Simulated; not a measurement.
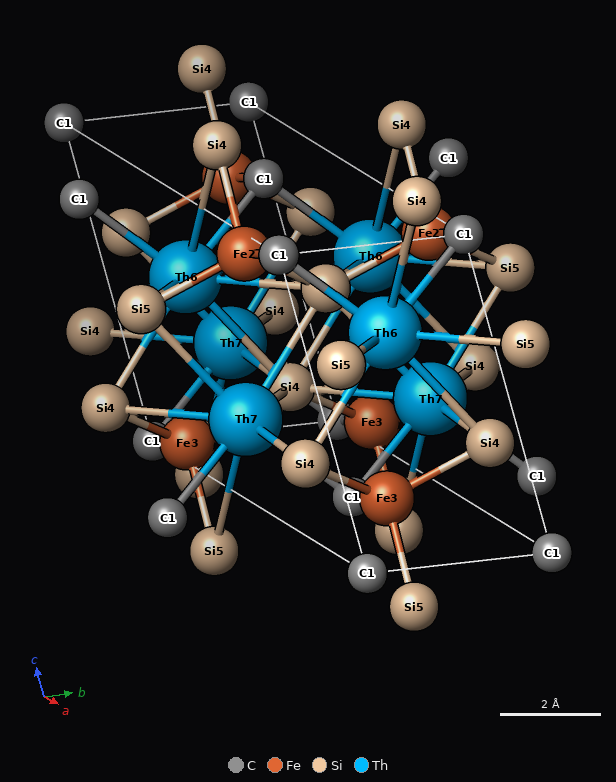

Fig. 1: The starting structure (ball-and-stick view of the cell 2 times as large as that of the calculation, set on its symmetry axes, seen slightly off an axis; bonded neighbours outside the cell are drawn too; atoms are numbered from 1 in the order of the input).

Geometry relaxation of Th$_{2}$Fe$_{2}$Si$_{2}$C (part 1 of 3)

Th$_{2}$Fe$_{2}$Si$_{2}$C (C2/m, 7 atoms in the cell), computed with DFT rPW86-PBE + rVV10, scalar-relativistic, plane waves, PAW, spin-polarised.

The structure derives from a Materials Project entry. It belongs to a series of runs on one base structure; here: volume 17.193 Å³/atom. Figures and captions count atoms from 1; the log counts them from 0 in places.

**Output**
```
Th: projections on atomic orbitals take those of the free atom [Xe 4f14 5d10] 5f0 6s2 6p6 6d2 7s2, of charge +0.00 (hamiltonian.pseudopotentials.projection_atoms); the dataset's partial waves leave at most 9.8e-5 of an orbital's norm unspanned inside its sphere
Engine: dft, aarch64-unknown-linux-gnu
Pseudopotentials: kind: paw
Pseudopotential: C, paw, valence charge 4, recommended cutoff 420 eV (normal), C.paw
Pseudopotential: Fe, paw, valence charge 16, recommended cutoff 420 eV (normal), Fe.paw
Pseudopotential: Si, paw, valence charge 4, recommended cutoff 420 eV (normal), Si.paw
Pseudopotential: Th, paw, valence charge 12, recommended cutoff 420 eV (normal), Th.paw
Functional definition: unnamed
  exchange = rpw86_x
  correlation = pbe_c + rvv10(6.3, 0.0093)
Crystal: 7 atoms, lattice volume = 120.350 Å³
Basis set: ecut = 420 eV, 2371 PW (Γ), exchange–correlation on 80×80×96 points (8 copies of the dense FFT grid, shifted against one another)
Bands: 42, of which v1, the nominal top of the filled ones, is band 34 counted from 1 (33 counted from 0)
Symmetry: 4 space group operations
Space group: C2/m (ITA 12), of the structure as read, at distance tolerance 4.9e-5 Å
Magnetic group: BNS 12.58 (UNI 65), of the structure as read, at distance tolerance 4.9e-5 Å
k-points: 47 of 144
Non-local potential: C, projectors of the file, l = 0: 2, l = 1: 2, l = 2: 1
Non-local potential: Fe, projectors of the file, l = 0: 3, l = 1: 2, l = 2: 3, l = 3: 1
Non-local potential: Si, projectors of the file, l = 0: 2, l = 1: 2, l = 2: 2
Non-local potential: Th, projectors of the file, l = 0: 3, l = 1: 2, l = 2: 2, l = 3: 3
PAW form: soft (Blöchl's): semilocal exchange-correlation on the pseudo side does not see the compensation charge
rVV10 density: all electrons in the spheres
PAW frozen core: C, regenerated for the run's functional, and the local potential with it (the file was generated under x = pbe(κ = 0.804, μ = 0.2195149727645171), c = pbe(β = 0.06672455060314922))
PAW frozen core: Fe, regenerated for the run's functional, and the local potential with it (the file was generated under x = pbe(κ = 0.804, μ = 0.2195149727645171), c = pbe(β = 0.06672455060314922))
PAW frozen core: Si, regenerated for the run's functional, and the local potential with it (the file was generated under x = pbe(κ = 0.804, μ = 0.2195149727645171), c = pbe(β = 0.06672455060314922))
PAW frozen core: Th, regenerated for the run's functional, and the local potential with it (the file was generated under x = pbe(κ = 0.804, μ = 0.2195149727645171), c = pbe(β = 0.06672455060314922))
PAW one-centre angular grid: C, 110 points (default); XC on 64 Gauss nodes
PAW one-centre angular grid: Fe, 590 points (default); XC on 96 Gauss nodes
PAW one-centre angular grid: Si, 110 points (default); XC on 64 Gauss nodes
PAW one-centre angular grid: Th, 590 points (default); XC on 64 Gauss nodes
Initial density: superposition of atomic densities (chi_scale 0.1, normalization cell, long waves kept (reshape's long-wave potential 0.02 eV rms))
Starting moments: Σ|m| = 0.1 μB on 2 of 7 sites
Initial wavefunctions: pseudopotential atomic-orbital guess
Functional: x = rpw86, c = pbe(β = 0.06672455060314922) + rvv10(b = 6.3, C = 0.0093)
SCF iter   1: F=—  HF=-37205.963349 eV  |F-HF|=—  |Δ(HF+E_count)|=         —  Δρ=7.07e-2 (↑7.07e-2 ↓7.04e-2)  dr2=1.96e1  dr2_m=1.17e-4  M=0.096 μB ∫|m|=0.111 μB  β_m=0.30  ethr=3.10e-3  ⟨swp⟩=6.6  Hψ=16083  notcnv=0
Mixer restart at iter 1: flushing history
preconditioner: auto → Kerker (q_TF=auto, 2.481 Å⁻¹)  [metal: Δε(μ)=0.004 eV  Ē_g=8.569 eV  σ=0.050 eV  W_gap=0.05  n_scr=36 (ndim 8)  ℏωp=23.5 eV  f_vac=0.000  D(μ)=7.31/eV (n_scr^D=64)]
spin=Collinear: Kerker preconditioning applied to the charge; magnetization (m = ρ↑ − ρ↓) channel mixes plain (no charge-response kernel on spin).
SCF iter   2: F=—  HF=-37198.574138 eV  |F-HF|=—  |Δ(HF+E_count)|=    7.39e0  Δρ=1.46e-2 (↑1.46e-2 ↓1.46e-2)  dr2=1.22e0  dr2_m=4.10e-5  M=0.085 μB ∫|m|=0.104 μB  β_m=0.30  ethr=3.10e-3  ⟨swp⟩=4.0  Hψ=10591  notcnv=0  defer=244
SCF iter   3: F=—  HF=-37199.627312 eV  |F-HF|=—  |Δ(HF+E_count)|=    1.05e0  Δρ=1.13e-2 (↑1.13e-2 ↓1.13e-2)  dr2=9.02e-1  dr2_m=2.71e-5  M=0.092 μB ∫|m|=0.112 μB  β_m=0.64  ethr=1.80e-3  ⟨swp⟩=3.4  Hψ=6435  notcnv=0  defer=243
SCF iter   4: F=—  HF=-37201.656706 eV  |F-HF|=—  |Δ(HF+E_count)|=    2.03e0  Δρ=1.23e-2 (↑1.21e-2 ↓1.23e-2)  dr2=1.30e0  dr2_m=2.07e-5  M=0.103 μB ∫|m|=0.122 μB  β_m=0.82  ethr=1.33e-3  ⟨swp⟩=3.8  Hψ=6738  notcnv=0  defer=243
SCF iter   5: F=—  HF=-37201.741686 eV  |F-HF|=—  |Δ(HF+E_count)|=   8.50e-2  Δρ=7.01e-3 (↑7.01e-3 ↓6.73e-3)  dr2=1.85e-1  dr2_m=2.92e-5  M=0.111 μB ∫|m|=0.128 μB  β_m=0.81  ethr=1.33e-3  ⟨swp⟩=4.6  Hψ=7905  notcnv=0  defer=208
SCF iter   6: F=—  HF=-37201.850544 eV  |F-HF|=—  |Δ(HF+E_count)|=         —  Δρ=6.32e-3 (↑6.32e-3 ↓5.48e-3)  dr2=1.51e-1  dr2_m=2.08e-4  M=0.093 μB ∫|m|=0.109 μB  β_m=0.81  ethr=2.72e-4  ⟨swp⟩=3.0  Hψ=6096  notcnv=0  defer=208
Mixer restart at iter 6: flushing history
SCF iter   7: F=—  HF=-37201.912791 eV  |F-HF|=—  |Δ(HF+E_count)|=   6.22e-2  Δρ=9.94e-3 (↑9.53e-3 ↓9.94e-3)  dr2=3.21e-1  dr2_m=5.14e-5  M=0.089 μB ∫|m|=0.102 μB  β_m=0.56  ethr=2.22e-4  ⟨swp⟩=4.3  Hψ=8902  notcnv=0  defer=208  recentre
SCF iter   8: F=—  HF=-37201.883455 eV  |F-HF|=—  |Δ(HF+E_count)|=   2.93e-2  Δρ=2.31e-3 (↑2.31e-3 ↓1.69e-3)  dr2=2.10e-2  dr2_m=1.13e-4  M=0.086 μB ∫|m|=0.099 μB  β_m=0.58  ethr=2.22e-4  ⟨swp⟩=3.4  Hψ=8831  notcnv=0  defer=207
SCF iter   9: F=—  HF=-37201.887172 eV  |F-HF|=—  |Δ(HF+E_count)|=   3.72e-3  Δρ=4.80e-4 (↑1.68e-4 ↓4.80e-4)  dr2=2.19e-4  dr2_m=5.43e-5  M=0.077 μB ∫|m|=0.088 μB  β_m=0.79  ethr=3.09e-5  ⟨swp⟩=2.1  Hψ=5864  notcnv=0  defer=207
SCF iter  10: F=—  HF=-37201.887261 eV  |F-HF|=—  |Δ(HF+E_count)|=   8.95e-5  Δρ=2.80e-4 (↑1.21e-4 ↓2.80e-4)  dr2=5.07e-5  dr2_m=3.65e-5  M=0.068 μB ∫|m|=0.078 μB  β_m=0.89  ethr=3.21e-7  ⟨swp⟩=2.0  Hψ=5654  notcnv=0  defer=207
SCF iter  11: F=—  HF=-37201.887265 eV  |F-HF|=—  |Δ(HF+E_count)|=   4.03e-6  Δρ=1.75e-4 (↑1.75e-4 ↓8.74e-5)  dr2=1.87e-5  dr2_m=1.70e-5  M=0.059 μB ∫|m|=0.067 μB  β_m=0.95  ethr=7.46e-8  ⟨swp⟩=2.2  Hψ=6263  notcnv=0  defer=207
SCF iter  12: F=—  HF=-37201.887278 eV  |F-HF|=—  |Δ(HF+E_count)|=   1.28e-5  Δρ=6.99e-5 (↑6.99e-5 ↓5.26e-5)  dr2=4.81e-6  dr2_m=2.09e-6  M=0.042 μB ∫|m|=0.046 μB  β_m=0.97  ethr=2.75e-8  ⟨swp⟩=2.2  Hψ=6906  notcnv=0  defer=207
SCF iter  13: F=—  HF=-37201.887282 eV  |F-HF|=—  |Δ(HF+E_count)|=   3.84e-6  Δρ=6.08e-5 (↑2.70e-5 ↓6.08e-5)  dr2=6.60e-6  dr2_m=1.33e-6  M=0.033 μB ∫|m|=0.036 μB  β_m=0.98  ethr=7.07e-9  ⟨swp⟩=2.4  Hψ=7406  notcnv=0  defer=207
SCF iter  14: F=—  HF=-37201.887287 eV  |F-HF|=—  |Δ(HF+E_count)|=   5.24e-6  Δρ=1.97e-5 (↑1.03e-5 ↓1.97e-5)  dr2=4.07e-7  dr2_m=1.63e-7  M=0.018 μB ∫|m|=0.020 μB  β_m=0.99  ethr=7.07e-9  ⟨swp⟩=2.7  Hψ=7850  notcnv=0  defer=207
SCF iter  15: F=—  HF=-37201.887289 eV  |F-HF|=—  |Δ(HF+E_count)|=   1.39e-6  Δρ=1.55e-5 (↑1.55e-5 ↓6.76e-6)  dr2=4.14e-7  dr2_m=8.68e-8  M=0.011 μB ∫|m|=0.012 μB  β_m=1.00  ethr=5.99e-10  ⟨swp⟩=3.2  Hψ=8458  notcnv=0  defer=207
SCF iter  16: F=—  HF=-37201.887289 eV  |F-HF|=—  |Δ(HF+E_count)|=   6.26e-7  Δρ=6.96e-6 (↑6.96e-6 ↓3.57e-6)  dr2=2.44e-8  dr2_m=2.73e-8  M=0.006 μB ∫|m|=0.007 μB  β_m=1.00  ethr=5.99e-10  ⟨swp⟩=3.0  Hψ=8763  notcnv=0  defer=207
SCF iter  17: F=—  HF=-37201.887289 eV  |F-HF|=—  |Δ(HF+E_count)|=   2.42e-7  Δρ=7.08e-6 (↑4.55e-6 ↓7.08e-6)  dr2=1.55e-7  dr2_m=2.92e-9  M=0.002 μB ∫|m|=0.002 μB  β_m=1.00  ethr=3.59e-11  ⟨swp⟩=3.1  Hψ=8769  notcnv=0  defer=207
SCF iter  18: F=—  HF=-37201.887289 eV  |F-HF|=—  |Δ(HF+E_count)|=   1.81e-8  Δρ=1.76e-6 (↑7.55e-7 ↓1.76e-6)  dr2=4.60e-9  dr2_m=1.25e-9  M=0.001 μB ∫|m|=0.001 μB  β_m=1.00  ethr=3.59e-11  ⟨swp⟩=2.5  Hψ=6958  notcnv=0  defer=207
SCF iter  19: F=—  HF=-37201.887289 eV  |F-HF|=—  |Δ(HF+E_count)|=   1.09e-8  Δρ=3.61e-7 (↑3.61e-7 ↓2.04e-7)  dr2=3.43e-10  dr2_m=3.71e-11  M=0.000 μB ∫|m|=0.000 μB  β_m=1.00  ethr=6.77e-12  ⟨swp⟩=3.0  Hψ=8591  notcnv=0  defer=207
SCF iter  20: F=-37201.887289 eV  HF=-37201.887289 eV  |F-HF|=1.82e-10  |Δ(HF+E_count)|=  6.26e-10  Δρ=1.94e-7 (↑1.94e-7 ↓1.59e-7)  dr2=1.92e-10  dr2_m=1.19e-12  M=0.000 μB ∫|m|=0.000 μB  ethr=1.00e-12  ⟨swp⟩=10.5  Hψ=18216  notcnv=0
WARN: the starting moments were not kept: the SCF closed with an absolute magnetisation of 6.4e-5 μB, where they sum to 0.1 μB in size (2 sites). That is at most 0.1 of that sum. Measured as dr2_m measures the in/out step, that magnetisation stands 9.6e-10 eV from none, at or under the dr2_threshold of 1.0e-7 eV: it is no larger than a step whose dr2_m would equal this threshold. The system may hold no moment; this SCF shows only that its start led to no more than that. To try another start: raise the starting moments (crystal.atoms[].spin, magnetization.per_species, magnetization.initial_magnetization, or on a non-collinear deck that types none of these the spinor_matrix: blocks that start its atoms; where the total moment is fixed, keep their sum and leave initial_magnetization as it is; typed ones take the place of any that the run laid by itself, positive ones on a crystal's lanthanoids without a Hubbard term where scf.initial_density.shell_occupations: [] is typed) or, if the notice of its spin-set hold's release reads "site moments contracting" or "site moments show no strong build", lengthen the hold (scf.mixing.spin_hold: { on: { confirm: 4 } }). Each may lead to a state that holds a moment. A second SCF, from the converged charge density, with the starting moments and any scf.initial_density.shell_occupations laid on it anew, would have followed, and was not run: the deck does not ask for one (magnetization.retry_lost_moments is false, the default). To let it run, set magnetization.retry_lost_moments: true and run the deck again, where that key's refused combinations let it; where memory then withholds it, that run's warning says so.
SCF 1 converged in 20 iterations: F = -37201.887289 eV  dr2 = 1.92e-10
  greatest PAW one-centre occupation: 1.000 electrons in one spin orbital (limit 2), on the Fe atom at site 2 (counted from 0), in its partial waves of l = 0
relax step   1: F+E_penalty+E_count = -37201.88728949 eV  Δ(F+E_penalty+E_count) = +0.000e0 eV  max|allowed force component| = 2.087e-2 eV/Å  Δτ_max = 0.0000 Å  P = -0.128 GPa  Ω = 120.350 Å³  fix = [volume]  reactions: volume -0.128 GPa  (20 SCF iters, dr2 threshold 1.00e-7 eV, accepted)
Basis set: ecut = 420 eV, 2369 PW (Γ), exchange–correlation on 80×80×96 points (8 copies of the dense FFT grid, shifted against one another)
rVV10 density: all electrons in the spheres
Initial density: handed on by an earlier stage of this run
Starting moments: Σ|m| = 0.1 μB on 2 of 7 sites; this step starts from the density that it was given
Initial wavefunctions: those handed on with the density
iter 1 solved again at ethr=4.78e-6 eV; its pass at ethr=3.10e-3 eV (dr2=3.25e-3 eV) is discarded
```

The run behind this (7 atoms in its input) needed 37 s of wall time on 8 threads of Arm Neoverse V2, with a peak memory of 0.99 GiB. Launch command: `dft run input.yaml --threads 8 --pin off --max-ram 12288MiB --backend cpu --events-out ev --progress --plain --runs-dir out`. The host was shared, and the program was a development build.
